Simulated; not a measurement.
# Run report: TaN, band-structure calculation

TaN (P1, 4 atoms in the cell), computed with DFT, PBE, all-electron LAPW, scalar-relativistic, no spin polarisation.

The structure derives from an entry of the Crystallography Open Database. It belongs to a series of runs on one base structure; here: equal xy, yz and zx shear strains of +1 %. Figures and captions count atoms from 1; the log counts them from 0 in places.

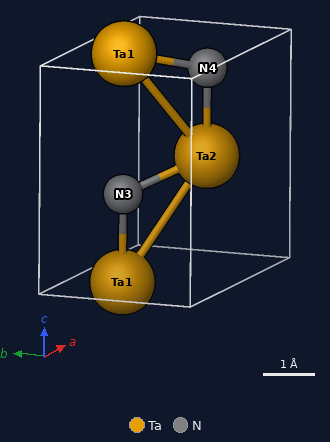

Figure 1. The input geometry (ball-and-stick view of the cell of the calculation, seen at an oblique angle; atoms are numbered from 1 in the order of the input).

**The input**
```yaml
crystal:
  lattice:
    - [3.0500010905, 0.0152500054, 0.0152500054]
    - [-1.5117936532, 2.6337534233, 0.0055818894]
    - [0.0247, 0.0247, 4.94]
  atoms:
    - { symbol: Ta, position: [0.3333333333, 0.6666666667, 0.0] }
    - { symbol: Ta, position: [0.6666666667, 0.3333333333, 0.5] }
    - { symbol: "N", position: [0.3333333333, 0.6666666667, 0.385] }
    - { symbol: "N", position: [0.6666666667, 0.3333333333, 0.885] }
kpoints:
  mp_grid: { grid: [9, 9, 5] }
  band_path:
    path:
      - [0.0, 0.0, 0.0]
      - [0.0, -0.5, 0.0]
      - [0.0, 0.0, 0.5]
      - [0.0, 0.0, 0.0]
      - [-0.5, 0.0, 0.0]
      - [-0.5, 0.5, -0.5]
      - [0.0, 0.0, 0.0]
      - [-0.5, 0.0, -0.5]
      - [-0.5, 0.5, 0.0]
    npoints: 5
scf:
  occupations: { method: fermi_dirac, width: 0.01 }
hamiltonian:
  xc: pbe
  pseudopotentials: { kind: all_electron, lapw: { basis_error: 0.001 } }
output:
  forces: true
  stress: true
  eigenvalues: true
```

Hardware: 1 thread of Intel Xeon (Granite Rapids), 64 GiB of memory available, shared host.

Launched with:
```bash
dft run input.yaml --threads 1 --pin off --max-ram 4096MiB --backend cpu --events-out ev --progress --plain --runs-dir out
```

**The program's output**
```
LAPW: plane waves up to 11.841 Å⁻¹, error target 1.0e-3 eV per atom; small_component_spin mean_spin; N in spheres of 0.755 Å, 7 of its electrons in bands, Dirac shells []; Ta in spheres of 1.086 Å, 45 of its electrons in bands, Dirac shells [] (how accurate: hamiltonian.pseudopotentials.lapw.basis_error, Limitations)
Engine: dft, x86_64-unknown-linux-gnu
Pseudopotentials: kind: all_electron
Pseudopotential: Ta, LAPW, valence charge 45, lapw/all_electron/scalar/gaussian/Ta, Koelling and Harmon's equation, gaussian nucleus
Pseudopotential: N, LAPW, valence charge 7, lapw/all_electron/scalar/gaussian/N, Koelling and Harmon's equation, gaussian nucleus
Functional definition: PBE
  parameter kappa = 0.804
  parameter beta = 0.06672455060314922
  exchange = pbe_x(kappa = kappa, mu = beta*pi^2/3)
  correlation = pbe_c(beta = beta)
Crystal: 4 atoms, lattice volume = 39.795 Å³
Basis set: ecut = 534.2070816250575 eV, 1099 PW (Γ), exchange–correlation at level 2
Bands: 63, of which v1, the nominal top of the filled ones, is band 52 counted from 1 (51 counted from 0)
Symmetry: 1 space group operations
Space group: P1 (ITA 1), of the structure as read, at distance tolerance 3.4e-5 Å
k-points: 203 of 405 (time reversal used)
Non-local potential: Ta, projectors of the file, none
Non-local potential: N, projectors of the file, none
Initial density: superposition of atomic densities (chi_scale 0.1, normalization cell, long waves kept (reshape's long-wave potential 0.00 eV rms))
Initial wavefunctions: plane waves of lowest kinetic energy (no species holds an atomic orbital)
Functional: x = pbe(κ = 0.804, μ = 0.2195149727645171), c = pbe(β = 0.06672455060314922)
iter 1 solved again at ethr=1.38e-2 eV; its pass at ethr=1.00e-1 eV (dr2=1.44e1 eV) is discarded
SCF iter   1: F=—  HF=-852121.400865 eV  |F-HF|=—  |Δ(HF+E_count)|=         —  Δρ=1.85e-1  dr2=1.44e1  ethr=1.38e-2  ⟨swp⟩=2.0  Hψ=81388  notcnv=0
preconditioner: auto → Kerker (q_TF=auto, 3.202 Å⁻¹)  [metal: Δε(μ)=0.025 eV  Ē_g=24.814 eV  σ=0.010 eV  W_gap=0.47  n_scr=22 (ndim 8)  ℏωp=45.6 eV  f_vac=0.000  D(μ)=1.95/eV (n_scr^D=22)]
iter 2 solved again at ethr=1.32e-3 eV; its pass at ethr=1.38e-2 eV (dr2=1.37e0 eV) is discarded
SCF iter   2: F=—  HF=-852116.354956 eV  |F-HF|=—  |Δ(HF+E_count)|=    5.05e0  Δρ=5.37e-2  dr2=1.37e0  ethr=1.32e-3  ⟨swp⟩=2.0  Hψ=65070  notcnv=0
SCF iter   3: F=—  HF=-852116.159697 eV  |F-HF|=—  |Δ(HF+E_count)|=         —  Δρ=3.66e-2  dr2=6.45e-1  ethr=1.32e-3  ⟨swp⟩=2.0  Hψ=35584  notcnv=0
the basis was enlarged: its passes take 738.0 KiB over the memory plan, 1 of 1 planned eigensolver slots
SCF iter   4: F=—  HF=-852116.142814 eV  |F-HF|=—  |Δ(HF+E_count)|=   1.69e-2  Δρ=1.19e-2  dr2=6.38e-2  ethr=6.20e-4  ⟨swp⟩=3.0  Hψ=39272  notcnv=0
SCF iter   5: F=—  HF=-852116.009143 eV  |F-HF|=—  |Δ(HF+E_count)|=   1.34e-1  Δρ=4.78e-3  dr2=5.89e-3  ethr=6.13e-5  ⟨swp⟩=3.0  Hψ=40935  notcnv=0
SCF iter   6: F=—  HF=-852116.010046 eV  |F-HF|=—  |Δ(HF+E_count)|=   9.02e-4  Δρ=1.24e-3  dr2=7.26e-4  ethr=5.66e-6  ⟨swp⟩=3.0  Hψ=37767  notcnv=0
SCF iter   7: F=—  HF=-852116.010072 eV  |F-HF|=—  |Δ(HF+E_count)|=   2.56e-5  Δρ=4.39e-4  dr2=7.07e-5  ethr=6.98e-7  ⟨swp⟩=3.0  Hψ=36867  notcnv=0
SCF iter   8: F=—  HF=-852116.010049 eV  |F-HF|=—  |Δ(HF+E_count)|=   2.24e-5  Δρ=1.22e-4  dr2=6.16e-6  ethr=6.80e-8  ⟨swp⟩=3.0  Hψ=36629  notcnv=0
SCF iter   9: F=—  HF=-852116.010049 eV  |F-HF|=—  |Δ(HF+E_count)|=   4.81e-7  Δρ=5.22e-5  dr2=1.14e-6  ethr=5.92e-9  ⟨swp⟩=2.0  Hψ=34531  notcnv=0
SCF iter  10: F=—  HF=-852116.010048 eV  |F-HF|=—  |Δ(HF+E_count)|=   1.65e-7  Δρ=3.01e-5  dr2=2.96e-7  ethr=1.10e-9  ⟨swp⟩=3.0  Hψ=36547  notcnv=0
SCF iter  11: F=—  HF=-852116.010048 eV  |F-HF|=—  |Δ(HF+E_count)|=   9.94e-8  Δρ=1.41e-5  dr2=7.84e-8  ethr=2.84e-10  ⟨swp⟩=3.0  Hψ=35709  notcnv=0
SCF iter  12: F=-852116.010048 eV  HF=-852116.010048 eV  |F-HF|=2.33e-9  |Δ(HF+E_count)|=   6.37e-8  Δρ=5.51e-6  dr2=8.92e-9  ethr=7.54e-11  ⟨swp⟩=3.0  Hψ=36060  notcnv=0
SCF 1 converged in 12 iterations: F = -852116.010048 eV  dr2 = 8.92e-9
```

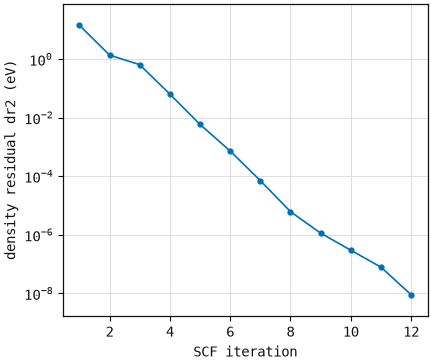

Figure 2. Convergence of the self-consistent field: density residual dr2 against the SCF iteration. The residual falls at every step.

```
NSCF: frozen V_eff on 41 k-points
SCF converged after 12 iterations
Free energy (F): -852116.010048 eV
Harris-Foulkes:  -852116.010048 eV  (|F-HF|=2.33e-9)
Internal energy: -852116.009222 eV  (E = F + TS)
E sigma→0 (E₀):  -852116.009635 eV
Entropy (-TS):   -0.000827 eV (-0.207 meV/atom)
Fermi energy:    28.381936 eV
--- Per-component energies (eV) ---
  E_band       = -11211.948764
  E_kinetic    = 950940.884778
  E_xc         = -17639.946993
  E_electrostatic = -1785416.947006  (all electrons and nuclei)
  E_smearing   = -0.000827  (= −TS)
  E_closure    = 0.000000  (closes the sum)
  E_atoms      = -852082.224143  (free atoms, spherical and without spin; not in F)
  Σ components = -852116.010048   (vs F -852116.010048, Δ=0.00e0)
  Basis errors (estimates in eV, not in F): energy 4.5e-4 per atom: plane waves 4.2e-4 (2.5e-4 summed), levels above the bands 0.0e0, relativity 6.7e-8, radial functions 3.7e-5, core shells 4.3e-11; eigenvalues (radial functions only) 1.2e-6; not estimated: angular momenta, meshes, grids; target (lapw.basis_error) 1.0e-3; muffin-tin radii N 0.755 Å, Ta 1.086 Å
--- Forces (eV/Å), atoms counted from 1 ---
  atom   1  Ta    -0.61823414    -0.19914226     2.28448807
  atom   2  Ta     0.19754826    -0.22554465     2.27271982
  atom   3  N     -0.16473559     0.21928897    -2.27867117
  atom   4  N      0.58542050     0.20539737    -2.27851572
  max |Σ_I F_I| component: 2.10e-5 eV/Å
--- Stress (GPa, compression-positive) ---
      143.164757      -2.330222      -0.830081
       -2.330222     143.313827      -0.700673
       -0.830081      -0.700673     118.697219
  P = ⅓ Tr σ = 135.0586 GPa (1350.586 kbar)
--- Band table (eV; the first three rows and the last of 203) ---
  k-point 0: bands = ["-506.5629", "-506.5622", "-367.0819", "-367.0818", "-367.0778", "-367.0764", "-367.0753", "-367.0747", "-349.6598", "-349.6591", "-188.6386", "-188.6385", "-188.6360", "-188.6348", "-188.6300", "-188.6295", "-188.6241", "-188.6239", "-188.6228", "-188.6215", "-40.0785", "-39.9844", "-7.8130", "-6.7263", "-6.7229", "-6.5347", "-6.5327", "-6.4673", "7.7179", "8.1365", "8.3641", "8.3957", "8.3968", "8.3980", "8.3985", "8.4205", "8.4227", "8.4250", "8.4541", "8.4549", "8.4710", "8.4736", "9.7208", "10.9227", "19.5226", "19.5897", "19.8924", "20.4588", "20.5466", "20.8084", "27.4773", "27.5880", "28.0400", "30.4775", "31.0009", "31.0521", "32.8807", "33.9729", "34.9239", "35.0616", "38.6837", "38.8061", "38.8571"]
  k-point 1: bands = ["-506.5629", "-506.5622", "-367.0819", "-367.0818", "-367.0778", "-367.0764", "-367.0753", "-367.0747", "-349.6598", "-349.6591", "-188.6386", "-188.6385", "-188.6360", "-188.6348", "-188.6300", "-188.6295", "-188.6241", "-188.6239", "-188.6228", "-188.6215", "-40.0696", "-39.9934", "-7.6975", "-6.7088", "-6.7054", "-6.6114", "-6.5527", "-6.5505", "7.7983", "8.1177", "8.3692", "8.3907", "8.3912", "8.3918", "8.3929", "8.4151", "8.4330", "8.4346", "8.4559", "8.4568", "8.4713", "8.4734", "9.8833", "10.8859", "19.5617", "19.6452", "19.6480", "20.2844", "20.3542", "20.4173", "27.8551", "27.9593", "28.5717", "30.8160", "30.9712", "30.9888", "33.3534", "34.0466", "34.7329", "34.8721", "38.0318", "38.1939", "39.1140"]
  k-point 2: bands = ["-506.5629", "-506.5622", "-367.0819", "-367.0818", "-367.0778", "-367.0764", "-367.0753", "-367.0747", "-349.6598", "-349.6591", "-188.6386", "-188.6385", "-188.6360", "-188.6348", "-188.6300", "-188.6295", "-188.6241", "-188.6239", "-188.6228", "-188.6215", "-40.0462", "-40.0171", "-7.3840", "-6.9709", "-6.6628", "-6.6602", "-6.5988", "-6.5966", "7.9473", "8.0581", "8.3823", "8.3845", "8.3851", "8.3856", "8.3864", "8.4009", "8.4475", "8.4487", "8.4558", "8.4568", "8.4718", "8.4729", "10.2959", "10.6980", "19.2874", "19.5149", "19.7606", "19.8305", "20.0460", "20.1227", "28.8694", "28.9602", "29.6737", "30.1481", "30.2239", "30.6858", "34.5489", "34.8979", "35.2089", "35.3129", "36.5477", "36.7081", "39.4222"]
  k-point 202: bands = ["-506.5629", "-506.5622", "-367.0819", "-367.0818", "-367.0778", "-367.0764", "-367.0753", "-367.0747", "-349.6598", "-349.6591", "-188.6386", "-188.6385", "-188.6360", "-188.6348", "-188.6300", "-188.6295", "-188.6241", "-188.6239", "-188.6228", "-188.6215", "-39.9934", "-39.9620", "-7.7375", "-7.5716", "-7.1353", "-7.0012", "-6.7982", "-6.7111", "8.2089", "8.2970", "8.3834", "8.3875", "8.4003", "8.4049", "8.4091", "8.4162", "8.4229", "8.4300", "8.4321", "8.4364", "8.4410", "8.4571", "11.2595", "11.7401", "18.9291", "19.4478", "20.6681", "21.4355", "21.7952", "22.6079", "25.8591", "27.8956", "29.0259", "29.6576", "30.2964", "31.6649", "33.6884", "34.5246", "34.8438", "36.0526", "37.3458", "39.0572", "40.9673"]
```

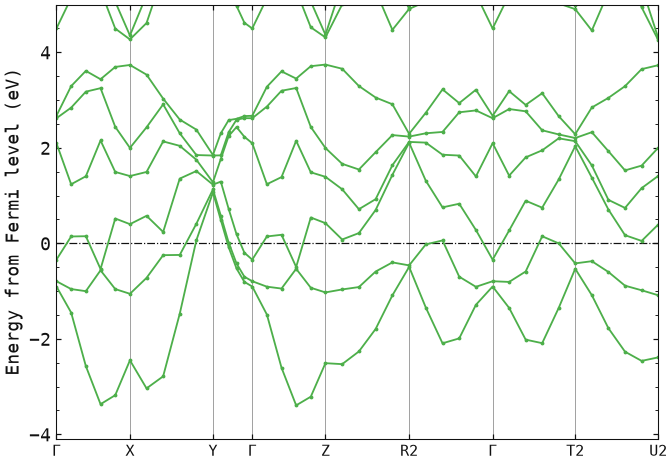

Figure 3. Band structure along Γ–X–Y–Γ–Z–R2–Γ–T2–U2, with energies from the Fermi level. Bands cross the Fermi level: a metal at this level of theory.

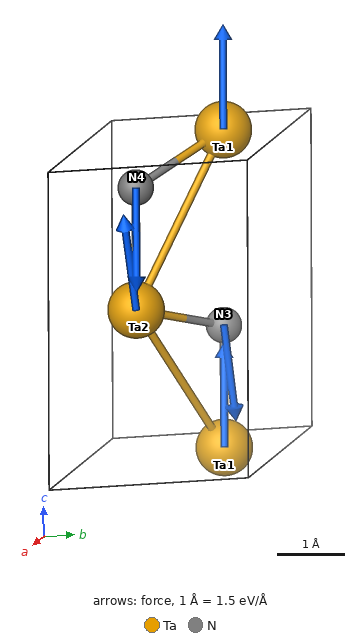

Figure 4. Forces on the atoms as blue arrows (ball-and-stick view of the cell of the calculation, seen slightly off an axis; atoms are numbered from 1 in the order of the input). The largest act on Ta1 (2.38 eV/Å); N4 (2.36 eV/Å); N3 (2.30 eV/Å); Ta2 (2.29 eV/Å). The geometry is not a stationary point of this energy.

**Summary**

```tsv
quantity	value
outcome	converged
space group (tolerance 0.01 Å)	P1 (1)
electrons in bands (core shells apart)	104
free energy	−852116.0100 eV
Fermi energy	28.382 eV
pressure	135.06 GPa
electronic character	metal
largest force (length of the vector)	2.375 eV/Å
wall time	5.6 min
peak memory	1.7 GiB
```

Spin–orbit coupling is left out, which matters for Ta. The cell is under a pressure of 135 GPa at this level, so it is not at its equilibrium volume.
